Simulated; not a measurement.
Here is a crystal structure:

```yaml
crystal:
  lattice:
    - [3.86093, 0.00000, 0.00000]
    - [0.00000, 3.86093, 0.00000]
    - [0.00000, 0.00000, 9.54819]
  atoms:
    - { symbol: In, position: [0.00000, 0.50000, 0.70385] }
    - { symbol: In, position: [0.50000, 0.00000, 0.29615] }
    - { symbol: Se, position: [0.00000, 0.50000, 0.36373] }
    - { symbol: Se, position: [0.50000, 0.00000, 0.63627] }
    - { symbol: Se, position: [0.00000, 0.00000, 0.00000] }
    - { symbol: Se, position: [0.50000, 0.50000, 0.00000] }
```

Q: What would you see if this were drawn?

A: This is InSe$_{2}$. The symmetry is that of P4/nmm (No. 129), on a primitive tetragonal lattice. In the cell are 2 In, 4 Se, which makes 2 formula units. The numbers of neighbours within bonding distance are In 5 and Se 4 to 5 (mean 4.5).

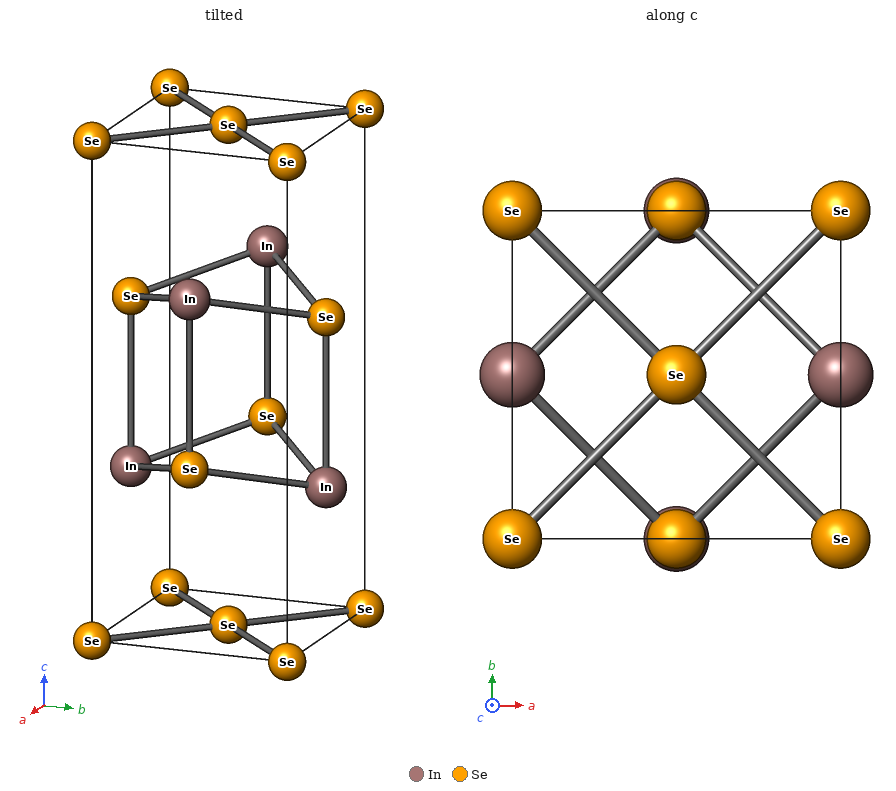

We look at a ball-and-stick model of the crystal slightly off an axis and along the c axis. One conventional unit cell is framed, with atoms on its boundary repeated.

The cell started as a structure listed in the Materials Project. Earlier steps of the study, as a rule a relaxation of our own, may have changed the cell and positions, so they can lie some per cent off the listed ones. An electronic-structure calculation with the program was run on it.

The r2SCAN single point behind this (6 atoms in its input) took 2.6 min of wall time on one thread of Arm Neoverse V1, with a peak memory of 1.1 GiB. Command: `dft run input.yaml --threads 1 --pin off --max-ram 2560MiB --backend cpu --events-out ev --progress --plain --runs-dir out`. The host was shared, so the time is rough. The program was a development build.
